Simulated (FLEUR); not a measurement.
## A series of single points on MgSi

System: MgSi (C2/m, 4 atoms in the cell).
Method: Kohn-Sham DFT of a periodic cell, PBEsol, all-electron, no spin polarisation (FLEUR MaX-R8.1 (later development tree)).

The 7 runs differ only in the geometry, by an even scaling of the cell at fixed fractional positions. The structure derives from a Materials Project entry.

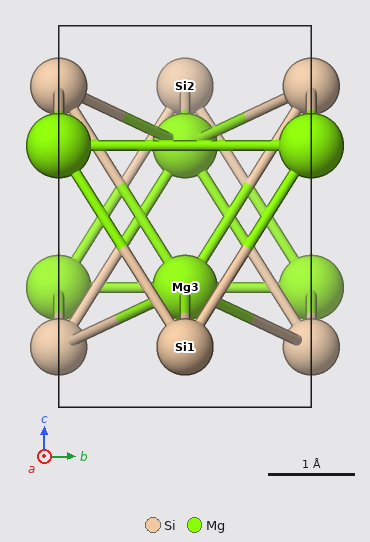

Figure 1. The structure of run 4 (ball-and-stick view of the cell 2 times as large as that of the calculation, set on its symmetry axes, along the a axis; atoms are numbered from 1 in the order of the input). An atom can appear more than once, as a periodic image.

## Input of run 4
```
<?xml version="1.0" encoding="UTF-8" standalone="no"?>
<fleurInput fleurInputVersion="0.39">
   <comment>
      MgSi                                                                                                
   </comment>
   <calculationSetup>
      <cutoffs Kmax="4.47" Gmax="13.9" GmaxXC="13.9" numbands="0"/>
      <scfLoop itmax="60" minDistance="0.00001" maxIterBroyd="15" imix="Anderson" alpha="0.05" precondParam="0.0" spinf="2.0" sdNocoIR="T"/>
      <coreElectrons ctail="T" frcor="F" kcrel="0" coretail_lmax="0"/>
      <xcFunctional name="PBEs" relativisticCorrections="F"/>
      <magnetism jspins="1"/>
      <soc l_soc="F" theta="0.0" phi="0.0" spav="F"/>
      <expertModes spex="0" secvar="F"/>
      <geometryOptimization l_f="T" forcealpha="1.0" forcemix="BFGS" epsdisp="0.0005" epsforce="0.0002"/>
      <ldaU l_linMix="F" mixParam="0.05" spinf="1.0"/>
   </calculationSetup>
   <cell>
      <bzIntegration valenceElectrons="44.0" mode="hist" fermiSmearingEnergy="0.00183747">
         <kPointListSelection listName="default-1"/>
         <!-- k-points included here -->
         <xi:include xmlns:xi="http://www.w3.org/2001/XInclude" href="kpts.xml"> </xi:include>
      </bzIntegration>
      <!-- symmetry operations included here -->
      <xi:include xmlns:xi="http://www.w3.org/2001/XInclude" href="sym.xml"> </xi:include>
      <bulkLattice scale="1.0">
         <bravaisMatrix>
            <row-1>   10.0729980242939643    -2.8021047948181259     0.0000000000000000</row-1>
            <row-2>   10.0729980242939643     2.8021047948181259     0.0000000000000000</row-2>
            <row-3>   -3.1231598147570430     0.0000000000000000     8.4671597862142480</row-3>
         </bravaisMatrix>
      </bulkLattice>
   </cell>
   <atomSpecies>
      <species name="Silicon (Si)" element="Si" atomicNumber="14">
         <mtSphere radius="2.19" gridPoints="745" logIncrement="0.015"/>
         <atomicCutoffs lmax="9" lnonsphr="9"/>
         <electronConfig flipSpins="F">
            <coreConfig>(1s1/2)</coreConfig>
            <valenceConfig>(2s1/2) (2p1/2) (2p3/2) (3s1/2) (3p1/2) (3p3/2)</valenceConfig>
            <stateOccupation state="(3p1/2)" spinUp="0.333333" spinDown="0.333333"/>
            <stateOccupation state="(3p3/2)" spinUp="0.666667" spinDown="0.666667"/>
         </electronConfig>
         <energyParameters s="3" p="3" d="3" f="4"/>
         <lo type="SCLO" l="0" n="2" eDeriv="0"/>
         <lo type="SCLO" l="1" n="2" eDeriv="0"/>
         <lo type="SCLO" l="2" n="3" eDeriv="2"/>
         <lo type="SCLO" l="3" n="4" eDeriv="2"/>
      </species>
      <species name="Magnesium (Mg)" element="Mg" atomicNumber="12">
         <mtSphere radius="2.52" gridPoints="879" logIncrement="0.013"/>
         <atomicCutoffs lmax="10" lnonsphr="10"/>
         <electronConfig flipSpins="F">
            <coreConfig>(1s1/2)</coreConfig>
            <valenceConfig>(2s1/2) (2p1/2) (2p3/2) (3s1/2)</valenceConfig>
         </electronConfig>
         <energyParameters s="3" p="2" d="3" f="4"/>
         <lo type="SCLO" l="0" n="2" eDeriv="0"/>
         <lo type="HELO" l="1" n="3" eDeriv="0"/>
         <lo type="HELO" l="1" n="3" eDeriv="1"/>
         <lo type="SCLO" l="2" n="3" eDeriv="2"/>
         <lo type="SCLO" l="3" n="4" eDeriv="2"/>
      </species>
   </atomSpecies>
   <atomGroups>
      <atomGroup species="Silicon (Si)">
         <relPos label="                   1">.3475170000 .3475170000 .1583690000</relPos>
         <relPos label="                   2">-.3475170000 -.3475170000 -.1583690000</relPos>
         <force calculate="T" relaxXYZ="TTT"/>
      </atomGroup>
      <atomGroup species="Magnesium (Mg)">
         <relPos label="                   3">.1057930000 .1057930000 .3140480000</relPos>
         <relPos label="                   4">-.1057930000 -.1057930000 -.3140480000</relPos>
         <force calculate="T" relaxXYZ="TTT"/>
      </atomGroup>
   </atomGroups>
   <output dos="F" band="F" slice="F">
      <checks vchk="F" cdinf="F"/>
      <bandDOS minEnergy="-.5*Htr" maxEnergy="0.5*Htr" sigma="0.015" storeEVData="T"/>
      <vacuumDOS vacdos="F" integ="F" star="F" nstars="0" locx1="0.0" locy1="0.0" locx2="0.0" locy2="0.0" nstm="0" tworkf="0.0"/>
      <unfoldingBand unfoldBand="F" supercellX="1" supercellY="1" supercellZ="1"/>
      <plotting iplot="0" polar="F">
         <plot TwoD="T" vec1="  1.0  0.0  0.0" vec2="  0.0  1.0  0.0" vec3="  0.0  0.0  1.0" zero="  0.0  0.0  0.0" file="plot"/>
      </plotting>
      <chargeDensitySlicing numkpt="0" minEigenval="0.0" maxEigenval="0.0" nnne="0" pallst="F"/>
      <specialOutput eonly="F"/>
      <moessbauerParams electricFieldGradient="T" isomerShift="T" coreHyperfine="T" valenceHyperfine="T"/>
      <magneticCircularDichroism mcd="F" energyLo="-10.0" energyUp="0.0"/>
   </output>
  <!-- We include the file relax.xml here to enable relaxations (see documentation) -->
  <xi:include xmlns:xi="http://www.w3.org/2001/XInclude" href="relax.xml"> <xi:fallback/> </xi:include>
</fleurInput>
```

Command:
```bash
inpgen -f crystal.txt -profile fastHighL; fleur_MPI
```

Run 3 has the same physical settings and fractional positions; its lattice vectors (Å) are:
```
   5.294625   -1.472858    0.000000
   5.294625    1.472858    0.000000
  -1.641613    0.000000    4.450556
```

## Results, with one run withheld

```csv
run,volume per atom (Å³),"free energy per atom, from the lowest run given (meV)"
1,16.645,7.71
2,16.999,1.78
3,17.353,?
4,17.707,0.00
5,18.062,3.49
6,18.416,9.52
7,18.770,17.83
```

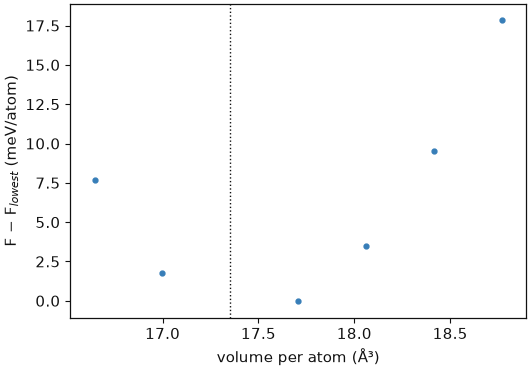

Figure 2. Free energy per atom of the runs given; the dotted line marks run 3.

Estimate the energy of run 3 from the others.

A cubic polynomial in V^(−2/3) (the Birch–Murnaghan form), fitted to the 6 runs given, misses them by under 0.01 meV per atom. With x = V^(−2/3) − 0.14702 Å⁻², it reads F = 0.20136 − 1217.2 x + 3.7435e+05 x² + 2.0863e+05 x³ (meV per atom). At run 3 it gives −0.67 meV per atom, and the run itself gives −0.67. The fit has its minimum at 17.449 Å³ per atom, where V d²F/dV² gives 67.7 GPa. Cell shape and fractional positions are held, so this is the stiffness under even scaling; the relaxed bulk modulus wasn't computed.

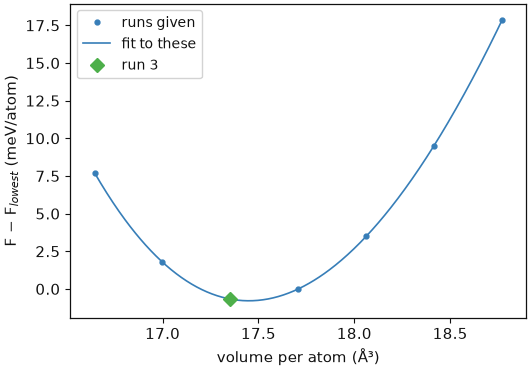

Figure 3. The fit and the withheld run.

## Output (run 3)
```
Welcome to FLEUR        (www.flapw.de)
      MaX-Release 8.1          (www.max-centre.eu)

 ========== k-point set info ==========
 Selected k-point list: default-1
 k-point list type: mesh
 9 x 9 x 6
 Number of k points: 140

 ------------Calculation Setup---------------------------
 Number of MPI-tasks      :            1
 Number of PE/node        :            1
 Number of OMP-threads    :            1
 Most efficient MPI parallelization for:
           1           2           4           5           7          10          14          20          28          35          70         140
 Additional eigenvalue parallelization possible
 Number of basis functions:          857
 Approximate size of matrices (H+S) per k-point:         0.011 GB
 --------------------------------------------------------

 Iteration:     1   Distance:       4.75254470 me/bohr^3

 Iteration:     2   Distance:       4.33899813 me/bohr^3

 Iteration:     3   Distance:       2.20561734 me/bohr^3

 Iteration:     4   Distance:       0.73330529 me/bohr^3

 Iteration:     5   Distance:       0.51642468 me/bohr^3

 Iteration:     6   Distance:       0.18009669 me/bohr^3

 Iteration:     7   Distance:       0.13656494 me/bohr^3

 Iteration:     8   Distance:       0.03371664 me/bohr^3

 Iteration:     9   Distance:       0.01264779 me/bohr^3

 Iteration:    10   Distance:       0.01138201 me/bohr^3

 Iteration:    11   Distance:       0.00150774 me/bohr^3

 Iteration:    12   Distance:       0.00053343 me/bohr^3

 Iteration:    13   Distance:       0.00032750 me/bohr^3

 Iteration:    14   Distance:       0.00003169 me/bohr^3

 Iteration:    15   Distance:       0.00002808 me/bohr^3

 Iteration:    16   Distance:       0.00002512 me/bohr^3

 Iteration:    17   Distance:       0.00000820 me/bohr^3

 ********************************************************************
 Run finished successfully
 Stop message:
   all done
 ********************************************************************
```

Wall-clock times with 4 atoms in the input: PBEsol equation of state (6 runs), 10 to 14 min each; PBEsol single point, 17 min. They ran on one thread of Arm Neoverse V2. This isn't a like-for-like benchmark. The hosts were shared with other jobs.
